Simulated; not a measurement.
**Geometry relaxation, with input and output: RuS2 (part 1 of 2)**

The run: geometry relaxation of RuS2 (P4/mmm, 3 atoms in the cell). Method and program: DFT PBE+D3(BJ), scalar-relativistic, plane waves, PAW, no spin polarisation.

The structure was made by a generator, so it may or may not be a known phase.

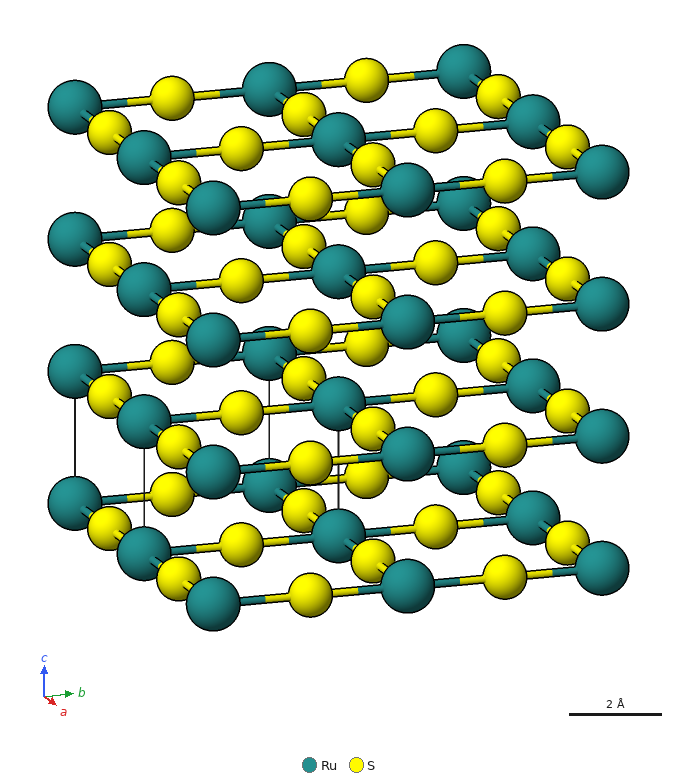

Figure 1. The starting structure (ball-and-stick view of the cell of the calculation, repeated 2 × 2 × 3, seen slightly off an axis). An atom can appear more than once, as a periodic image.

Input file:
```yaml
crystal:
  lattice:
    - [4.4876646163, 0.0, 0.0]
    - [0.0, 4.4876646163, 0.0]
    - [0.0, 0.0, 2.9735597549]
  atoms:
    - { symbol: Ru, position: [0.0, 0.0, 0.0] }
    - { symbol: S, position: [0.0, 0.5, 0.0] }
    - { symbol: S, position: [0.5, 0.0, 0.0] }
basis:
  ecutwfc: 420
kpoints:
  mp_grid: { grid: [10, 10, 16] }
hamiltonian:
  xc: pbe
  dispersion: d3bj
scf:
  occupations: { method: gaussian, width: 0.1 }
output:
  forces: true
  stress: true
  eigenvalues: true
  write_density: true
  write_potential: true
  elf: true
  volumetric_format: npy
relax:
  adjacent_minimum: "off"
  f_tol: 0.01
  max_steps: 80
  cell: { stress_tol: 0.05 }
```

Machine: 1 thread of Arm Neoverse N1, 54 GiB of memory available, shared host.

Command:
```bash
dft run input.yaml --threads 1 --pin off --max-ram 2560MiB --backend cpu --events-out ev --progress --plain --runs-dir out
```

The program's output:
```
Engine: dft, aarch64-unknown-linux-gnu
Pseudopotentials: kind: paw
Pseudopotential: Ru, paw, valence charge 16, recommended cutoff 420 eV (normal), Ru.paw
Pseudopotential: S, paw, valence charge 6, recommended cutoff 420 eV (normal), S.paw
Functional definition: PBE
  parameter kappa = 0.804
  parameter beta = 0.06672455060314922
  exchange = pbe_x(kappa = kappa, mu = beta*pi^2/3)
  correlation = pbe_c(beta = beta)
Crystal: 3 atoms, lattice volume = 59.885 Å³
Basis set: ecut = 420 eV, 1161 PW (Γ), exchange–correlation on 60×60×40 points (8 copies of the dense FFT grid, shifted against one another)
Bands: 18, of which v1, the nominal top of the filled ones, is band 14 counted from 1 (13 counted from 0)
Symmetry: 16 space group operations
Space group: P4/mmm (ITA 123), of the structure as read, at distance tolerance 3.9e-5 Å
k-points: 189 of 1600
Non-local potential: Ru, projectors of the file, l = 0: 3, l = 1: 2, l = 2: 2, l = 3: 1
Non-local potential: S, projectors of the file, l = 0: 2, l = 1: 2, l = 2: 2
PAW form: soft (Blöchl's): semilocal exchange-correlation on the pseudo side does not see the compensation charge
PAW one-centre angular grid: Ru, 590 points (default); XC on 64 Gauss nodes
PAW one-centre angular grid: S, 110 points (default); XC on 64 Gauss nodes
Initial density: superposition of atomic densities (neutral atoms: chi_scale 0, normalization atom), corrected by the library's trained network
Initial wavefunctions: pseudopotential atomic-orbital guess
Functional: x = pbe(κ = 0.804, μ = 0.2195149727645171), c = pbe(β = 0.06672455060314922)
SCF iter   1: F=—  HF=-7682.886634 eV  |F-HF|=—  |Δ(HF+E_count)|=         —  Δρ=1.26e-2  dr2=6.56e-2  ethr=1.77e-3  ⟨swp⟩=5.2  Hψ=17095  notcnv=0
preconditioner: auto → LDOS  [metal: Δε(μ)=0.002 eV  Ē_g=7.700 eV  σ=0.100 eV  W_gap=0.01  n_scr=10 (ndim 8)  ℏωp=21.5 eV  f_vac=0.057  D(μ)=3.40/eV (n_scr^D=38)  β→1.0]
SCF iter   2: F=—  HF=-7682.882039 eV  |F-HF|=—  |Δ(HF+E_count)|=   4.59e-3  Δρ=2.42e-3  dr2=1.50e-3  ethr=2.34e-4  ⟨swp⟩=1.2  Hψ=4943  notcnv=0  defer=3
SCF iter   3: F=—  HF=-7682.881966 eV  |F-HF|=—  |Δ(HF+E_count)|=   7.30e-5  Δρ=8.88e-4  dr2=4.95e-4  ethr=5.35e-6  ⟨swp⟩=2.0  Hψ=6004  notcnv=0  defer=3
SCF iter   4: F=—  HF=-7682.881911 eV  |F-HF|=—  |Δ(HF+E_count)|=   5.51e-5  Δρ=3.42e-4  dr2=8.32e-5  ethr=1.77e-6  ⟨swp⟩=1.0  Hψ=3399  notcnv=0  defer=3
SCF iter   5: F=—  HF=-7682.881851 eV  |F-HF|=—  |Δ(HF+E_count)|=   6.04e-5  Δρ=8.81e-5  dr2=4.15e-6  ethr=2.97e-7  ⟨swp⟩=1.0  Hψ=3399  notcnv=0  defer=3
SCF iter   6: F=-7682.881850 eV  HF=-7682.881850 eV  |F-HF|=2.58e-8  |Δ(HF+E_count)|=   4.20e-7  Δρ=8.67e-6  dr2=4.83e-8  ethr=3.57e-10  ⟨swp⟩=7.8  Hψ=23787  notcnv=0
WARN: dispersion: an atom stands within reach of a switch of its C6 between two reference coordination numbers of its element: through that C6 alone, e_disp changes by 0.025 eV or more while the distances to its neighbours run over a stretch of 0.05 Å that contains this geometry (sites counted from 0 in the run's list of atoms or, in a supercell that it derives, in that cell's: here a list of 3) — site 0 (Ru): coordination number 5.308 (about 5.12 to 5.50 with every neighbour 0.05 Å farther or nearer), switch near 5.374 between the references 1.858 (weight 0.98) and 8.889 (weight 0.02), e_disp changing by some 0.19 eV. This is how the published method behaves, and the energy and the forces stay consistent. Where you compare this geometry's total energy with another's, compare their components.e_disp too, and, where the geometries are yours to choose, keep both on one side of the switch, which a site's coordination number tells: a relaxation that ends in reach of it can search the other side under relax.adjacent_minimum: search, except where no move that the cell, the constraints and the symmetry allow carries the atom there
SCF 1 converged in 6 iterations: F = -7682.881850 eV  dr2 = 4.83e-8
  greatest PAW one-centre occupation: 0.998 electrons in one spin orbital (limit 2), on the Ru atom at site 0 (counted from 0), in its partial waves of l = 0
relax step   1: F+E_penalty+E_count = -7682.88185041 eV  Δ(F+E_penalty+E_count) = +0.000e0 eV  max|allowed force component| = 5.489e-30 eV/Å  Δτ_max = 0.0000 Å  P = -0.244 GPa  Ω = 59.885 Å³  (6 SCF iters, dr2 threshold 1.00e-7 eV, accepted)
Crystal: 3 atoms, lattice volume = 58.680 Å³
Initial density: handed on by an earlier stage of this run
Initial wavefunctions: those handed on with the density
iter 1 solved again at ethr=2.03e-5 eV; its pass at ethr=3.10e-3 eV (dr2=5.69e-3 eV) is discarded
SCF iter   1: F=—  HF=-7682.758445 eV  |F-HF|=—  |Δ(HF+E_count)|=         —  Δρ=3.26e-3  dr2=5.80e-3  ethr=2.03e-5  ⟨swp⟩=2.2  Hψ=22281  notcnv=0
preconditioner: auto → LDOS  [metal: Δε(μ)=0.008 eV  Ē_g=7.746 eV  σ=0.100 eV  W_gap=0.05  n_scr=10 (ndim 8)  ℏωp=21.7 eV  f_vac=0.057  D(μ)=3.01/eV (n_scr^D=30)  β→1.0]
SCF iter   2: F=—  HF=-7682.757809 eV  |F-HF|=—  |Δ(HF+E_count)|=   6.36e-4  Δρ=1.33e-3  dr2=4.26e-4  ethr=2.03e-5  ⟨swp⟩=1.9  Hψ=5363  notcnv=0
SCF iter   3: F=—  HF=-7682.757709 eV  |F-HF|=—  |Δ(HF+E_count)|=   9.96e-5  Δρ=3.99e-4  dr2=8.95e-5  ethr=1.52e-6  ⟨swp⟩=2.1  Hψ=5739  notcnv=0
SCF iter   4: F=—  HF=-7682.757696 eV  |F-HF|=—  |Δ(HF+E_count)|=   1.31e-5  Δρ=1.04e-4  dr2=9.65e-6  ethr=3.20e-7  ⟨swp⟩=1.0  Hψ=3402  notcnv=0
SCF iter   5: F=-7682.757695 eV  HF=-7682.757695 eV  |F-HF|=1.03e-7  |Δ(HF+E_count)|=   9.96e-7  Δρ=1.62e-5  dr2=2.25e-7  ethr=1.07e-9  ⟨swp⟩=8.4  Hψ=24606  notcnv=0
WARN: dispersion: an atom stands within reach of a switch of its C6 between two reference coordination numbers of its element: through that C6 alone, e_disp changes by 0.025 eV or more while the distances to its neighbours run over a stretch of 0.05 Å that contains this geometry (sites counted from 0 in the run's list of atoms or, in a supercell that it derives, in that cell's: here a list of 3) — site 0 (Ru): coordination number 5.518 (about 5.32 to 5.71 with every neighbour 0.05 Å farther or nearer), switch near 5.374 between the references 8.889 (weight 1.00) and 1.858 (weight 0.00), e_disp changing by some 0.19 eV. This is how the published method behaves, and the energy and the forces stay consistent. Where you compare this geometry's total energy with another's, compare their components.e_disp too, and, where the geometries are yours to choose, keep both on one side of the switch, which a site's coordination number tells: a relaxation that ends in reach of it can search the other side under relax.adjacent_minimum: search, except where no move that the cell, the constraints and the symmetry allow carries the atom there
SCF 2 converged in 5 iterations: F = -7682.757695 eV  dr2 = 2.25e-7
relax step   2: F+E_penalty+E_count = -7682.75769514 eV  Δ(F+E_penalty+E_count) = +1.242e-1 eV  max|allowed force component| = 7.889e-31 eV/Å  Δτ_max = 0.0000 Å  P = -2.124 GPa  Ω = 58.680 Å³  energy of the carried Pulay correction = +1.180e-4 eV  (5 SCF iters, dr2 threshold 3.00e-7 eV, rejected (line search))
Crystal: 3 atoms, lattice volume = 59.283 Å³
iter 1 solved again at ethr=5.48e-6 eV; its pass at ethr=3.10e-3 eV (dr2=1.53e-3 eV) is discarded
SCF iter   1: F=—  HF=-7682.743159 eV  |F-HF|=—  |Δ(HF+E_count)|=         —  Δρ=1.56e-3  dr2=1.33e-3  ethr=5.48e-6  ⟨swp⟩=2.0  Hψ=21618  notcnv=0
preconditioner: auto → LDOS  [metal: Δε(μ)=0.004 eV  Ē_g=7.719 eV  σ=0.100 eV  W_gap=0.02  n_scr=10 (ndim 8)  ℏωp=21.6 eV  f_vac=0.059  D(μ)=3.10/eV (n_scr^D=30)  β→1.0]
SCF iter   2: F=—  HF=-7682.743015 eV  |F-HF|=—  |Δ(HF+E_count)|=   1.45e-4  Δρ=6.33e-4  dr2=1.06e-4  ethr=4.76e-6  ⟨swp⟩=1.4  Hψ=4353  notcnv=0
SCF iter   3: F=—  HF=-7682.742994 eV  |F-HF|=—  |Δ(HF+E_count)|=   2.05e-5  Δρ=2.04e-4  dr2=2.00e-5  ethr=3.80e-7  ⟨swp⟩=2.2  Hψ=5879  notcnv=0
SCF iter   4: F=—  HF=-7682.742968 eV  |F-HF|=—  |Δ(HF+E_count)|=   2.64e-5  Δρ=6.25e-5  dr2=2.28e-6  ethr=7.14e-8  ⟨swp⟩=1.0  Hψ=3402  notcnv=0
SCF iter   5: F=—  HF=-7682.742967 eV  |F-HF|=—  |Δ(HF+E_count)|=   3.13e-7  Δρ=1.13e-5  dr2=8.07e-8  ethr=8.13e-9  ⟨swp⟩=1.5  Hψ=4260  notcnv=0
SCF iter   6: F=—  HF=-7682.742967 eV  |F-HF|=—  |Δ(HF+E_count)|=   3.43e-9  Δρ=1.74e-6  dr2=1.66e-9  ethr=2.88e-10  ⟨swp⟩=2.5  Hψ=5837  notcnv=0
SCF iter   7: F=—  HF=-7682.742967 eV  |F-HF|=—  |Δ(HF+E_count)|=  8.08e-10  Δρ=4.29e-7  dr2=1.10e-10  ethr=5.92e-12  ⟨swp⟩=2.1  Hψ=5265  notcnv=0
SCF iter   8: F=-7682.742967 eV  HF=-7682.742967 eV  |F-HF|=9.09e-13  |Δ(HF+E_count)|=  2.18e-11  Δρ=9.80e-8  dr2=3.60e-12  ethr=1.00e-12  ⟨swp⟩=6.0  Hψ=16171  notcnv=0
WARN: dispersion: an atom stands within reach of a switch of its C6 between two reference coordination numbers of its element: through that C6 alone, e_disp changes by 0.025 eV or more while the distances to its neighbours run over a stretch of 0.05 Å that contains this geometry (sites counted from 0 in the run's list of atoms or, in a supercell that it derives, in that cell's: here a list of 3) — site 0 (Ru): coordination number 5.413 (about 5.22 to 5.61 with every neighbour 0.05 Å farther or nearer), switch near 5.374 between the references 8.889 (weight 0.90) and 1.858 (weight 0.10), e_disp changing by some 0.19 eV. This is how the published method behaves, and the energy and the forces stay consistent. Where you compare this geometry's total energy with another's, compare their components.e_disp too, and, where the geometries are yours to choose, keep both on one side of the switch, which a site's coordination number tells: a relaxation that ends in reach of it can search the other side under relax.adjacent_minimum: search, except where no move that the cell, the constraints and the symmetry allow carries the atom there
SCF 3 converged in 8 iterations: F = -7682.742967 eV  dr2 = 3.60e-12
relax step   3: F+E_penalty+E_count = -7682.74296748 eV  Δ(F+E_penalty+E_count) = +1.389e-1 eV  max|allowed force component| = 8.217e-31 eV/Å  Δτ_max = 0.0000 Å  P = +7.739 GPa  Ω = 59.283 Å³  energy of the carried Pulay correction = +5.820e-5 eV  (8 SCF iters, rejected (line search))
Crystal: 3 atoms, lattice volume = 59.951 Å³
iter 1 solved again at ethr=3.57e-6 eV; its pass at ethr=3.10e-3 eV (dr2=1.00e-3 eV) is discarded
SCF iter   1: F=—  HF=-7682.882090 eV  |F-HF|=—  |Δ(HF+E_count)|=         —  Δρ=1.32e-3  dr2=9.14e-4  ethr=3.57e-6  ⟨swp⟩=2.1  Hψ=21447  notcnv=0
preconditioner: auto → LDOS  [metal: Δε(μ)=0.010 eV  Ē_g=7.678 eV  σ=0.100 eV  W_gap=0.06  n_scr=10 (ndim 8)  ℏωp=21.4 eV  f_vac=0.059  D(μ)=3.40/eV (n_scr^D=38)  β→1.0]
SCF iter   2: F=—  HF=-7682.881987 eV  |F-HF|=—  |Δ(HF+E_count)|=   1.03e-4  Δρ=5.26e-4  dr2=1.23e-4  ethr=3.26e-6  ⟨swp⟩=1.2  Hψ=3836  notcnv=0
SCF iter   3: F=—  HF=-7682.881976 eV  |F-HF|=—  |Δ(HF+E_count)|=   1.12e-5  Δρ=2.41e-4  dr2=1.99e-5  ethr=4.41e-7  ⟨swp⟩=2.1  Hψ=5738  notcnv=0
SCF iter   4: F=—  HF=-7682.881913 eV  |F-HF|=—  |Δ(HF+E_count)|=   6.33e-5  Δρ=3.49e-5  dr2=4.61e-7  ethr=7.11e-8  ⟨swp⟩=2.3  Hψ=5794  notcnv=0
SCF iter   5: F=—  HF=-7682.881912 eV  |F-HF|=—  |Δ(HF+E_count)|=   9.27e-7  Δρ=6.12e-6  dr2=2.15e-8  ethr=1.65e-9  ⟨swp⟩=2.4  Hψ=5992  notcnv=0
SCF iter   6: F=—  HF=-7682.881912 eV  |F-HF|=—  |Δ(HF+E_count)|=   1.37e-8  Δρ=1.57e-6  dr2=1.62e-9  ethr=7.69e-11  ⟨swp⟩=2.0  Hψ=4998  notcnv=0
SCF iter   7: F=-7682.881912 eV  HF=-7682.881912 eV  |F-HF|=1.27e-11  |Δ(HF+E_count)|=  8.97e-10  Δρ=2.21e-7  dr2=2.95e-11  ethr=1.00e-12  ⟨swp⟩=5.0  Hψ=18258  notcnv=0
WARN: dispersion: an atom stands within reach of a switch of its C6 between two reference coordination numbers of its element: through that C6 alone, e_disp changes by 0.025 eV or more while the distances to its neighbours run over a stretch of 0.05 Å that contains this geometry (sites counted from 0 in the run's list of atoms or, in a supercell that it derives, in that cell's: here a list of 3) — site 0 (Ru): coordination number 5.319 (about 5.13 to 5.51 with every neighbour 0.05 Å farther or nearer), switch near 5.374 between the references 1.858 (weight 0.96) and 8.889 (weight 0.04), e_disp changing by some 0.19 eV. This is how the published method behaves, and the energy and the forces stay consistent. Where you compare this geometry's total energy with another's, compare their components.e_disp too, and, where the geometries are yours to choose, keep both on one side of the switch, which a site's coordination number tells: a relaxation that ends in reach of it can search the other side under relax.adjacent_minimum: search, except where no move that the cell, the constraints and the symmetry allow carries the atom there
SCF 4 converged in 7 iterations: F = -7682.881912 eV  dr2 = 2.95e-11
relax step   4: F+E_penalty+E_count = -7682.88191180 eV  Δ(F+E_penalty+E_count) = -6.139e-5 eV  max|allowed force component| = 2.104e-30 eV/Å  Δτ_max = 0.0000 Å  P = +1.655 GPa  Ω = 59.951 Å³  energy of the carried Pulay correction = -1.897e-5 eV  (7 SCF iters, accepted)
Crystal: 3 atoms, lattice volume = 60.022 Å³
iter 1 solved again at ethr=1.34e-8 eV; its pass at ethr=3.10e-3 eV (dr2=3.74e-6 eV) is discarded
SCF iter   1: F=—  HF=-7682.882444 eV  |F-HF|=—  |Δ(HF+E_count)|=         —  Δρ=7.56e-5  dr2=3.00e-6  ethr=1.34e-8  ⟨swp⟩=2.8  Hψ=19690  notcnv=0
preconditioner: auto → LDOS  [metal: Δε(μ)=0.004 eV  Ē_g=7.671 eV  σ=0.100 eV  W_gap=0.02  n_scr=10 (ndim 8)  ℏωp=21.4 eV  f_vac=0.059  D(μ)=3.41/eV (n_scr^D=38)  β→1.0]
SCF iter   2: F=—  HF=-7682.882381 eV  |F-HF|=—  |Δ(HF+E_count)|=   6.23e-5  Δρ=3.52e-5  dr2=6.51e-7  ethr=1.07e-8  ⟨swp⟩=2.0  Hψ=5351  notcnv=0
SCF iter   3: F=-7682.882381 eV  HF=-7682.882381 eV  |F-HF|=1.97e-8  |Δ(HF+E_count)|=   4.58e-8  Δρ=8.69e-6  dr2=4.10e-8  ethr=1.07e-9  ⟨swp⟩=9.3  Hψ=24537  notcnv=0
WARN: dispersion: an atom stands within reach of a switch of its C6 between two reference coordination numbers of its element: through that C6 alone, e_disp changes by 0.025 eV or more while the distances to its neighbours run over a stretch of 0.05 Å that contains this geometry (sites counted from 0 in the run's list of atoms or, in a supercell that it derives, in that cell's: here a list of 3) — site 0 (Ru): coordination number 5.313 (about 5.12 to 5.50 with every neighbour 0.05 Å farther or nearer), switch near 5.374 between the references 1.858 (weight 0.97) and 8.889 (weight 0.03), e_disp changing by some 0.19 eV. This is how the published method behaves, and the energy and the forces stay consistent. Where you compare this geometry's total energy with another's, compare their components.e_disp too, and, where the geometries are yours to choose, keep both on one side of the switch, which a site's coordination number tells: a relaxation that ends in reach of it can search the other side under relax.adjacent_minimum: search, except where no move that the cell, the constraints and the symmetry allow carries the atom there
SCF 5 converged in 3 iterations: F = -7682.882381 eV  dr2 = 4.10e-8
```

Run time: the PBE+D3(BJ) cell relaxation behind this (3 atoms in its input) needed 2.5 min of wall time on one thread of Arm Neoverse N1. The machine was shared, so the time is rough. The program was a development build.
